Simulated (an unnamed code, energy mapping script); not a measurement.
# MnO (Manganosite): J from the energies of magnetic orders

How strongly do the moments of MnO (Manganosite) couple under r²SCAN? The plan is to run several orders and fit a Heisenberg model.

Program: the unnamed code. Level of theory: r²SCAN; plane waves, collinear spin, no spin–orbit coupling. Results are calculated unless marked as measured.

**What experiment says.**

For MnO, rock salt (powder), “Magnetic structure determination from the magnetic pair distribution function (mPDF): ground state of MnO” (2014, arxiv:1410.6377) quotes earlier work: ordering temperature (Neel temperature) 118 K [literature value from earlier neutron diffraction studies, not measured on this sample].

In doubt: warnings of the run leave room for a lower electronic state (steps 2, 4), so energies may not be the lowest and differences between runs may mislead.

## 1. Set-up

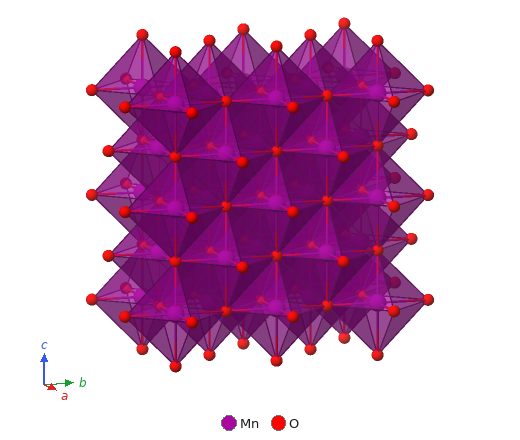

The cell as given, slightly off an axis (manganese purple, oxygen red). 1×2×2 cells are drawn. This picture shows the conventional cell, with its axes. Some periodic images of atoms are drawn too.

The meta-GGA has less self-interaction than a GGA and tends to give larger moments than a GGA does.

## 2. Order 1: parallel, cell A of 4 atoms

Each cell gets its own parallel run on the same mesh, so that most of the mesh error cancels in the differences.

input.yaml reads:

```yaml
crystal:
  lattice:
    - [0.0, -2.223, -2.223]
    - [0.0, 2.223, -2.223]
    - [4.446, 0.0, 0.0]
  atoms:
    - { symbol: Mn, position: [0.5, 0.5, 0.5], spin: 4.5 }
    - { symbol: Mn, position: [0.0, 0.0, 0.0], spin: 4.5 }
    - { symbol: O, position: [0.5, 0.5, 0.0] }
    - { symbol: O, position: [0.0, 0.0, 0.5] }
magnetization:
  spin_polarized: true
kpoints:
  mp_grid: { grid: [11, 11, 8] }
hamiltonian:
  xc: r2scan
scf:
  occupations: { method: fermi_dirac, width: 0.05 }
output:
  eigenvalues: true
```

Command:

```console
dft run input.yaml --threads 4 --pin off --max-ram 8192MiB --backend cpu --events-out ev --progress --plain --runs-dir out
```

Numbers of over 12 decimals in the logs are rounded to 6 here.

The program printed:

```text
Engine: dft, aarch64-unknown-linux-gnu
Pseudopotentials: kind: paw
Pseudopotential: Mn, paw, valence charge 15, recommended cutoff 500 eV (meta_gga), Mn.paw
Pseudopotential: O, paw, valence charge 6, recommended cutoff 500 eV (meta_gga), O.paw
Functional definition: r2SCAN
  parameter k0 = 0.174
  parameter k1 = 0.065
  parameter a1 = 4.9479
  exchange = r2scan_x(k0 = k0, k1 = k1, a1 = a1)
  correlation = r2scan_c
Crystal: 4 atoms, lattice volume = 43.942 Å³
Basis set: ecut = 500 eV, 1093 PW (Γ), exchange–correlation on 96×96×144 points (64 copies of the dense FFT grid, shifted against one another)
Bands: 31, of which v1, the nominal top of the filled ones, is band 21 counted from 1 (20 counted from 0)
Symmetry: 32 space group operations
Space group: Fm-3m (ITA 225), of the structure as read, at distance tolerance 3.5e-5 Å
Magnetic group: BNS 225.116 (UNI 1618), of the structure as read, at distance tolerance 3.5e-5 Å
k-points: 105 of 968
Non-local potential: Mn, projectors of the file, l = 0: 3, l = 1: 2, l = 2: 3, l = 3: 1
Non-local potential: O, projectors of the file, l = 0: 2, l = 1: 2, l = 2: 1
PAW form: soft (Blöchl's): semilocal exchange-correlation on the pseudo side does not see the compensation charge
PAW frozen core: Mn, regenerated for the run's functional (the file was generated under x = pbe(κ = 0.804, μ = 0.219515), c = pbe(β = 0.066725))
PAW frozen core: O, regenerated for the run's functional (the file was generated under x = pbe(κ = 0.804, μ = 0.219515), c = pbe(β = 0.066725))
PAW one-centre angular grid: Mn, 590 points (default); XC on 160 Gauss nodes
PAW one-centre angular grid: O, 302 points (default); XC on 160 Gauss nodes
Initial density: superposition of atomic densities (chi_scale 0.1, normalization cell, long waves kept (reshape's long-wave potential 0.00 eV rms))
Starting moments: Σ|m| = 9 μB on 2 of 4 sites
Initial wavefunctions: pseudopotential atomic-orbital guess
Functional: x = r2scan, c = r2scan; τ floored in thin density (d = 2e-4 eV/Å³)
SCF iter   1: F=—  HF=-8947.648595 eV  |F-HF|=—  |Δ(HF+E_count)|=         —  Δρ=1.27e-1 (↑1.27e-1 ↓5.76e-2)  dr2=9.07e0  dr2_τ=2.67e-2  dr2_m=1.22e0  M=9.752 μB ∫|m|=9.752 μB  β_m=1.00  ethr=3.10e-3  ⟨swp⟩=4.7  Hψ=22123  notcnv=0
Mixer restart at iter 1: flushing history
preconditioner: auto → Kerker (q_TF=auto, 2.708 Å⁻¹)  [metal: Δε(μ)=0.015 eV  Ē_g=11.807 eV  σ=0.050 eV  W_gap=0.08  n_scr=14 (ndim 8)  ℏωp=28.6 eV  f_vac=0.000  D(μ)=1.17/eV (n_scr^D=6)]
spin=Collinear: Kerker preconditioning applied to the charge; magnetization (m = ρ↑ − ρ↓) channel mixes plain (no charge-response kernel on spin).
SCF iter   2: F=—  HF=-8946.735946 eV  |F-HF|=—  |Δ(HF+E_count)|=   9.13e-1  Δρ=4.58e-2 (↑4.20e-2 ↓4.58e-2)  dr2=2.81e0  dr2_τ=5.19e-2  dr2_m=1.91e-2  M=9.923 μB ∫|m|=9.923 μB  β_m=1.00  ethr=3.10e-3  ⟨swp⟩=3.0  Hψ=14500  notcnv=0  defer=523  κ⁻¹=1.0e0(r=1)
SCF iter   3: F=—  HF=-8947.015996 eV  |F-HF|=—  |Δ(HF+E_count)|=   2.80e-1  Δρ=2.16e-2 (↑1.59e-2 ↓2.16e-2)  dr2=5.80e-1  dr2_τ=7.31e-3  dr2_m=9.60e-3  M=9.985 μB ∫|m|=9.985 μB  β_m=1.00  ethr=3.10e-3  ⟨swp⟩=2.9  Hψ=12197  notcnv=0  defer=523  κ⁻¹=7.8e-2(r=2)
SCF iter   4: F=—  HF=-8947.184233 eV  |F-HF|=—  |Δ(HF+E_count)|=   1.68e-1  Δρ=1.06e-2 (↑9.86e-3 ↓1.06e-2)  dr2=1.44e-1  dr2_τ=1.99e-3  dr2_m=8.15e-4  M=9.995 μB ∫|m|=9.995 μB  β_m=1.00  ethr=1.38e-3  ⟨swp⟩=2.6  Hψ=12910  notcnv=0  defer=521  κ⁻¹=5.6e-3(r=3)
SCF iter   5: F=—  HF=-8947.198566 eV  |F-HF|=—  |Δ(HF+E_count)|=         —  Δρ=4.91e-3 (↑4.43e-3 ↓4.91e-3)  dr2=2.27e-2  dr2_τ=5.24e-4  dr2_m=1.81e-4  M=9.998 μB ∫|m|=9.998 μB  β_m=1.00  ethr=3.42e-4  ⟨swp⟩=2.5  Hψ=12713  notcnv=0  defer=521
Mixer restart at iter 5: flushing history
SCF iter   6: F=—  HF=-8947.209772 eV  |F-HF|=—  |Δ(HF+E_count)|=   1.12e-2  Δρ=3.71e-3 (↑3.66e-3 ↓3.71e-3)  dr2=1.41e-2  dr2_τ=2.90e-4  dr2_m=6.40e-6  M=9.998 μB ∫|m|=9.998 μB  β_m=1.00  ethr=5.41e-5  ⟨swp⟩=1.6  Hψ=7676  notcnv=0  defer=521  κ⁻¹=1.0e0(r=1)
SCF iter   7: F=—  HF=-8947.226785 eV  |F-HF|=—  |Δ(HF+E_count)|=   1.70e-2  Δρ=1.33e-3 (↑1.33e-3 ↓1.06e-3)  dr2=1.38e-3  dr2_τ=3.81e-5  dr2_m=2.63e-5  M=9.997 μB ∫|m|=9.997 μB  β_m=1.00  ethr=3.35e-5  ⟨swp⟩=2.0  Hψ=11295  notcnv=0  defer=521  κ⁻¹=1.7e-2(r=2)
SCF iter   8: F=—  HF=-8947.227910 eV  |F-HF|=—  |Δ(HF+E_count)|=   1.13e-3  Δρ=6.57e-4 (↑6.57e-4 ↓6.12e-4)  dr2=4.43e-4  dr2_τ=1.05e-5  dr2_m=6.62e-7  M=9.997 μB ∫|m|=9.997 μB  β_m=1.00  ethr=3.28e-6  ⟨swp⟩=1.8  Hψ=7858  notcnv=0  defer=521  κ⁻¹=8.5e-3(r=3)
SCF iter   9: F=—  HF=-8947.228392 eV  |F-HF|=—  |Δ(HF+E_count)|=   4.82e-4  Δρ=2.74e-4 (↑2.74e-4 ↓2.60e-4)  dr2=6.13e-5  dr2_τ=1.61e-6  dr2_m=4.13e-6  M=9.997 μB ∫|m|=9.997 μB  β_m=1.00  ethr=1.06e-6  ⟨swp⟩=2.0  Hψ=8969  notcnv=0  defer=521  κ⁻¹=6.3e-4(r=4)
SCF iter  10: F=—  HF=-8947.228470 eV  |F-HF|=—  |Δ(HF+E_count)|=   7.82e-5  Δρ=1.67e-4 (↑1.57e-4 ↓1.67e-4)  dr2=2.76e-5  dr2_τ=5.20e-7  dr2_m=6.83e-8  M=9.997 μB ∫|m|=9.997 μB  β_m=1.00  ethr=1.46e-7  ⟨swp⟩=2.0  Hψ=8874  notcnv=0  defer=521  κ⁻¹=2.1e-4(r=5)
SCF iter  11: F=—  HF=-8947.228487 eV  |F-HF|=—  |Δ(HF+E_count)|=   1.69e-5  Δρ=6.16e-5 (↑5.00e-5 ↓6.16e-5)  dr2=3.52e-6  dr2_τ=5.80e-8  dr2_m=2.06e-7  M=9.997 μB ∫|m|=9.997 μB  β_m=1.00  ethr=6.57e-8  ⟨swp⟩=2.1  Hψ=9193  notcnv=0  defer=521  κ⁻¹=6.9e-5(r=6)
SCF iter  12: F=—  HF=-8947.228490 eV  |F-HF|=—  |Δ(HF+E_count)|=   2.42e-6  Δρ=1.63e-5 (↑1.58e-5 ↓1.63e-5)  dr2=1.26e-7  dr2_τ=1.08e-8  dr2_m=2.12e-9  M=9.997 μB ∫|m|=9.997 μB  β_m=1.00  ethr=8.37e-9  ⟨swp⟩=2.0  Hψ=9169  notcnv=0  defer=521  κ⁻¹=1.9e-5(r=7)
SCF iter  13: F=—  HF=-8947.228490 eV  |F-HF|=—  |Δ(HF+E_count)|=   6.99e-7  Δρ=7.90e-6 (↑7.90e-6 ↓7.84e-6)  dr2=2.55e-8  dr2_τ=2.57e-9  dr2_m=9.08e-11  M=9.997 μB ∫|m|=9.997 μB  β_m=1.00  ethr=2.99e-10  ⟨swp⟩=2.0  Hψ=10934  notcnv=0  defer=521  κ⁻¹=6.6e-7(r=8)
SCF iter  14: F=—  HF=-8947.228491 eV  |F-HF|=—  |Δ(HF+E_count)|=   2.69e-7  Δρ=5.80e-6 (↑4.26e-6 ↓5.80e-6)  dr2=2.42e-8  dr2_τ=9.46e-10  dr2_m=6.17e-10  M=9.997 μB ∫|m|=9.997 μB  β_m=1.00  ethr=6.07e-11  ⟨swp⟩=2.0  Hψ=10931  notcnv=0  defer=521  κ⁻¹=1.8e-7(r=8)
SCF iter  15: F=—  HF=-8947.228491 eV  |F-HF|=—  |Δ(HF+E_count)|=   4.68e-8  Δρ=4.12e-6 (↑3.61e-6 ↓4.12e-6)  dr2=1.31e-8  dr2_τ=5.43e-10  dr2_m=1.16e-10  M=9.997 μB ∫|m|=9.997 μB  β_m=1.00  ethr=5.76e-11  ⟨swp⟩=1.6  Hψ=7766  notcnv=0  defer=521  κ⁻¹=1.2e-6(r=8)
SCF iter  16: F=-8947.228491 eV  HF=-8947.228491 eV  |F-HF|=1.78e-9  |Δ(HF+E_count)|=   8.91e-8  Δρ=2.14e-6 (↑2.14e-6 ↓2.14e-6)  dr2=6.72e-9  dr2_τ=1.23e-10  dr2_m=3.22e-11  M=9.997 μB ∫|m|=9.997 μB  ethr=3.11e-11  ⟨swp⟩=5.7  Hψ=23503  notcnv=0
SCF 1 converged in 16 iterations: F = -8947.228491 eV  dr2 = 6.72e-9
  greatest PAW one-centre occupation: 1.006 electrons in one spin orbital (limit 2), on the Mn atom at site 1 (counted from 0), in its partial waves of l = 1
WARN: an SCF from antiferromagnetic starting moments (-4.60, 4.60, 0.00, 0.00 Bohr magnetons, atom by atom) was not made, by what the run has read of turns of its moments that order reads lower: the deck asks for what bars it, or types moments that do (magnetization.spin_polarized, in the input reference, names some of the keys), or the run goes by scf.lower_state_search: light, the default, which as a rule tries one only behind a close that has lost an order of both signs, or on which an open d or half-filled 4f shell of a PAW file has lost a moment that was set nearer to Hund's than to what is left; [rest of the remark cut]
this state was not tested for a lower state beside it, because the mixer in use, unlike msr1, does not test its closes by its own steps (another_mixer; see scf.mixing.algorithm and scf.lower_state_search)
SCF converged after 16 iterations
Magnetization: 9.9967 μB (25.9984 up, 16.0016 down)
Absolute magnetization: 9.9967 μB (∫|ρ↑−ρ↓|, with the PAW one-centre terms)
Spin contamination: 0.0091 ħ² per cell (⟨S²⟩ above its minimum at these occupations)
Per-site moments (μB) at R_I (Å): [(4.264034, 0.9169875), (4.264034, 0.9169875), (0.259323, 0.9169875), (0.259323, 0.9169875)]
Free energy (F): -8947.228491 eV
Harris-Foulkes:  -8947.228491 eV  (|F-HF|=1.78e-9)
Internal energy: -8947.227485 eV  (E = F + TS)
E sigma→0 (E₀):  -8947.227988 eV
Entropy (-TS):   -0.001006 eV (-0.252 meV/atom)
Fermi energy:    13.292360 eV
--- Per-component energies (eV) ---
  E_band       = -538.836255
  E_kinetic    = 951.031813
  E_local      = -4477.307731  (includes V_loc(G=0)·N_el)
  E_nonlocal   = 611.968788
  E_hartree    = 1800.219920
  E_xc         = -360.759809
  E_vxc        = -525.692766  (∫ρ·V_xc dr)
  E_paw        = -2960.767446  (= ΣΔE_a)
  E_vpaw       = -734.309083  (= ΣTr[D̂ρ^β])
  E_aug_tail   = 0.001987  (compensation charges beyond the density's cutoff)
  E_vtau       = 35.031122  (kinetic-family band-sum trace: ∫τ·v_τ [+ j·A + Jᵃ·Aᵃ] dr)
  E_ewald      = -4510.985038
  E_core_change = -0.629968  (= ΣΔE_core)
  E_smearing   = -0.001006  (= −TS)
  E_closure    = -0.000000  (closes the sum)
  Σ components = -8947.228491   (vs F -8947.228491, Δ=0.00e0)
--- Band table (eV; the first three rows and the last of 210) ---
  k-point 0 ↑: bands = [... 17 lower, 9.6081, 9.6081, 9.6082, 10.1126, 10.1126, 10.5144, 10.7159, 10.7159, ... 6 higher]
  k-point 1 ↑: bands = [... 17 lower, 9.5710, 9.9091, 9.9091, 10.1276, 10.4987, 10.6153, 10.7466, 10.7466, ... 6 higher]
  k-point 2 ↑: bands = [... 17 lower, 9.4662, 10.1702, 10.2859, 10.2859, 10.4542, 10.8101, 10.8101, 11.0231, ... 6 higher]
  k-point 104 ↓: bands = [... 17 lower, 15.6194, 15.6323, 15.6323, 16.6559, 16.6559, 16.8970, 16.8970, 17.4459, ... 6 higher]
```

It took 15 s on 4 threads of Arm Neoverse V1, shared host; peak memory 0.62 GiB.

Spin moment in the sphere by atom:

| atom | spin moment in the sphere (μB) |
| --- | --- |
| Mn1 | 4.26 |
| Mn2 | 4.26 |
| O3 | 0.26 |
| O4 | 0.26 |

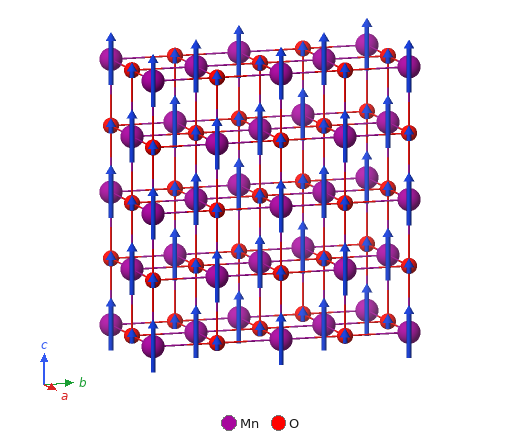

Spin moment in the sphere as arrows, the longest 4.26 μB. Up and down stand for the sign. Arrows give size and sign along the axis of quantisation, drawn up and down the page. Each arrow also spans its atom, so small moments look longer than they are. 1×2×2 conventional cells are drawn. Some periodic images of atoms are drawn too.

The run ends ferromagnetic.

## 3. Order 2: compensated +−, cell A of 4 atoms

This order reverses 8 of the 12 neighbours at 3.14 Å, 0 of the 6 neighbours at 4.45 Å and 16 of the 24 neighbours at 5.45 Å, counted for an average magnetic atom.

Edit input.yaml of step 2 so:

```diff
@@ -7,3 +7,3 @@
     - { symbol: Mn, position: [0.5, 0.5, 0.5], spin: 4.5 }
-    - { symbol: Mn, position: [0.0, 0.0, 0.0], spin: 4.5 }
+    - { symbol: Mn, position: [0.0, 0.0, 0.0], spin: -4.5 }
     - { symbol: O, position: [0.5, 0.5, 0.0] }
```

The program printed:

```text
[...]
Crystal: 4 atoms, lattice volume = 43.942 Å³
Basis set: ecut = 500 eV, 1093 PW (Γ), exchange–correlation on 96×96×144 points (64 copies of the dense FFT grid, shifted against one another)
Bands: 31, of which v1, the nominal top of the filled ones, is band 21 counted from 1 (20 counted from 0)
Symmetry: 16 space group operations
[...]
k-points: 105 of 968
[...]
Starting moments: Σ|m| = 9 μB on 2 of 4 sites
Starting magnetic order: antiferromagnet; a translation exchanges its spin sublattices: spin-degenerate at every k-point
[...]
SCF iter   1: F=—  HF=-8947.811067 eV  |F-HF|=—  |Δ(HF+E_count)|=         —  Δρ=9.70e-2 (↑9.70e-2 ↓9.70e-2)  dr2=8.77e0  dr2_τ=1.77e-2  dr2_m=1.18e0  M=0.000 μB ∫|m|=9.425 μB  β_m=0.30  ethr=3.10e-3  ⟨swp⟩=4.3  Hψ=11446  notcnv=0  defer=30
[...]
SCF iter  13: F=-8947.339577 eV  HF=-8947.339577 eV  |F-HF|=9.02e-10  |Δ(HF+E_count)|=   8.86e-8  Δρ=1.92e-6 (↑1.92e-6 ↓1.92e-6)  dr2=3.89e-10  dr2_τ=6.85e-11  dr2_m=1.27e-9  M=0.000 μB ∫|m|=9.583 μB  ethr=8.71e-11  ⟨swp⟩=4.0  Hψ=9949  notcnv=0
SCF 1 converged in 13 iterations: F = -8947.339577 eV  dr2 = 3.89e-10
[...]
SCF converged after 13 iterations
Magnetization: 0.0000 μB (21.0000 up, 21.0000 down)
Absolute magnetization: 9.5834 μB (∫|ρ↑−ρ↓|, with the PAW one-centre terms)
[...]
Per-site moments (μB) at R_I (Å): [(4.241999, 0.9169875), (-4.241999, 0.9169875), (-0.090484, 0.9169875), (0.090484, 0.9169875)]
Free energy (F): -8947.339577 eV
[...]
Internal energy: -8947.339553 eV  (E = F + TS)
E sigma→0 (E₀):  -8947.339565 eV
Entropy (-TS):   -0.000024 eV (-0.006 meV/atom)
Fermi energy:    13.550000 eV
[...]
--- Band table (eV; the first three rows and the last of 210) ---
  k-point 0 ↑: bands = [... 17 lower, 10.0159, 10.0159, 10.2189, 10.3740, 13.7562, 14.1593, 15.9275, 15.9275, ... 6 higher]
  k-point 1 ↑: bands = [... 17 lower, 10.2200, 10.2384, 10.2384, 10.7417, 14.1376, 14.1449, 15.9641, 15.9641, ... 6 higher]
  k-point 2 ↑: bands = [... 17 lower, 10.2226, 10.5428, 10.5428, 11.0830, 14.1099, 15.0118, 16.0138, 16.0530, ... 6 higher]
  k-point 104 ↓: bands = [... 17 lower, 10.4637, 10.6352, 10.7713, 12.0356, 15.4443, 15.4719, 16.5185, 16.7889, ... 6 higher]
```

The job ended after 8.6 s (4 threads; peak memory 0.63 GiB; 33 s of CPU time).

Spin moment in the sphere by atom:

| atom | spin moment in the sphere (μB) |
| --- | --- |
| Mn1 | 4.24 |
| Mn2 | -4.24 |
| O3 | -0.09 |
| O4 | 0.09 |

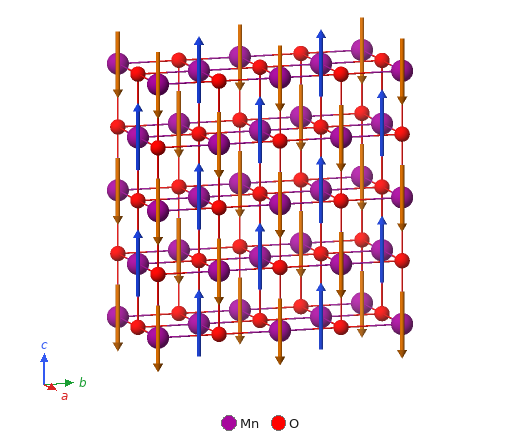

Spin moment in the sphere as arrows, the longest 4.24 μB. Up and down stand for the sign. Arrows give size and sign along the axis of quantisation, drawn up and down the page. The two directions have two colours. 1×2×2 conventional cells are drawn. Some periodic images of atoms are drawn too.

The run ends antiferromagnetic, 55.79 meV a magnetic atom below the parallel order of its cell.

## 4. Run 3 (parallel; cell B, 4 atoms)

The parallel order again, as the reference for this cell.

This run holds the same structure in another cell (c 4.446 → 5.445 Å, α 90.0 → 73.2°, β 90.0 → 73.2°, γ 90.0 → 60.0°).

input.yaml, the sections that differ from step 3:

```yaml
crystal:
  lattice:
    - [0.0, -2.223, -2.223]
    - [-2.223, 0.0, -2.223]
    - [2.223, 2.223, -4.446]
  atoms:
    - { symbol: Mn, position: [0.5, 0.5, 0.5], spin: 4.5 }
    - { symbol: Mn, position: [0.0, 0.0, 0.0], spin: 4.5 }
    - { symbol: O, position: [0.75, 0.75, 0.75] }
    - { symbol: O, position: [0.25, 0.25, 0.25] }
kpoints:
  mp_grid: { grid: [13, 13, 13] }
# magnetization, hamiltonian, scf, output: as in step 3
```

The program printed:

```text
[...]
Crystal: 4 atoms, lattice volume = 43.942 Å³
Basis set: ecut = 500 eV, 1105 PW (Γ), exchange–correlation on 96×96×160 points (64 copies of the dense FFT grid, shifted against one another)
Bands: 31, of which v1, the nominal top of the filled ones, is band 21 counted from 1 (20 counted from 0)
Symmetry: 24 space group operations
[...]
k-points: 231 of 2197
[...]
k-point 0 ↑: bands = [... 17 lower, 9.6078, 9.6078, 10.1124, 10.1124, 10.4584, 10.4584, 10.9688, 13.0586, ... 6 higher]
  k-point 1 ↑: bands = [... 17 lower, 9.6447, 9.7275, 10.2536, 10.2536, 10.4459, 10.4459, 10.9459, 13.1283, ... 6 higher]
  k-point 2 ↑: bands = [... 17 lower, 9.6925, 9.8621, 10.4093, 10.4093, 10.5517, 10.5517, 10.8809, 13.0419, ... 6 higher]
  k-point 230 ↓: bands = [... 17 lower, 15.2818, 16.2463, 16.3722, 16.6433, 16.7110, 16.9354, 16.9677, 17.5993, ... 6 higher]
[key lines of the parts left out:]
SCF converged after 16 iterations
Magnetization: 9.9973 μB (25.9987 up, 16.0013 down)
Free energy (F): -8947.228433 eV
Fermi energy:    13.290012 eV
```

Elapsed: 28 s, on 4 threads; peak memory 0.88 GiB; 1.8 min of CPU time.

The run ends ferromagnetic. For each magnetic atom its energy differs from the parallel run of the first cell by 0.02 meV, an error that one common reference would have brought in.

## 5. Run 4 (compensated +−; cell B, 4 atoms)

This order reverses 6 of the 12 neighbours at 3.14 Å, 6 of the 6 neighbours at 4.45 Å and 12 of the 24 neighbours at 5.45 Å, counted for an average magnetic atom.

Edit input.yaml of step 4 so:

```diff
@@ -7,3 +7,3 @@
     - { symbol: Mn, position: [0.5, 0.5, 0.5], spin: 4.5 }
-    - { symbol: Mn, position: [0.0, 0.0, 0.0], spin: 4.5 }
+    - { symbol: Mn, position: [0.0, 0.0, 0.0], spin: -4.5 }
     - { symbol: O, position: [0.75, 0.75, 0.75] }
```

The program printed:

```text
[...]
Crystal: 4 atoms, lattice volume = 43.942 Å³
Basis set: ecut = 500 eV, 1105 PW (Γ), exchange–correlation on 96×96×160 points (64 copies of the dense FFT grid, shifted against one another)
Bands: 31, of which v1, the nominal top of the filled ones, is band 21 counted from 1 (20 counted from 0)
Symmetry: 12 space group operations
[...]
k-points: 231 of 2197
[...]
k-point 0 ↑: bands = [... 17 lower, 10.0182, 10.2787, 11.5930, 11.5930, 13.8364, 15.6637, 15.7157, 15.7157, ... 6 higher]
  k-point 1 ↑: bands = [... 17 lower, 10.0215, 10.3093, 11.6338, 11.6338, 13.9423, 15.6356, 15.7116, 15.7116, ... 6 higher]
  k-point 2 ↑: bands = [... 17 lower, 10.0290, 10.3562, 11.7402, 11.7402, 14.2306, 15.5629, 15.7004, 15.7004, ... 6 higher]
  k-point 230 ↓: bands = [... 17 lower, 10.5897, 10.6765, 11.8707, 12.0005, 15.8464, 15.8640, 16.2301, 17.0514, ... 6 higher]
[key lines of the parts left out:]
SCF converged after 12 iterations
Magnetization: 0.0000 μB (21.0000 up, 21.0000 down)
Free energy (F): -8947.441028 eV
Fermi energy:    13.112563 eV
```

Wall time 15 s (4 threads); peak memory 0.84 GiB.

The run ends antiferromagnetic, 106.54 meV a magnetic atom below the parallel order of its cell.

(Part 1 of 2 ends here.)

[Logs and program files are shortened in this print: banners, set-up blocks, solver, clock and traceback lines can be left out without a mark of their own.]

[Logs are printed without paths, hosts, clocks, repeated set-up lines and the standing remarks that a program may print on its own settings, such as how far it seeks lower states.]

[Hosts, paths, dates, database ids (printed as entryN), source tags and the programs' standing remarks are cut or masked in the printed files.]

[Where a cell is said to come from a database of computed structures, the database is the Materials Project.]
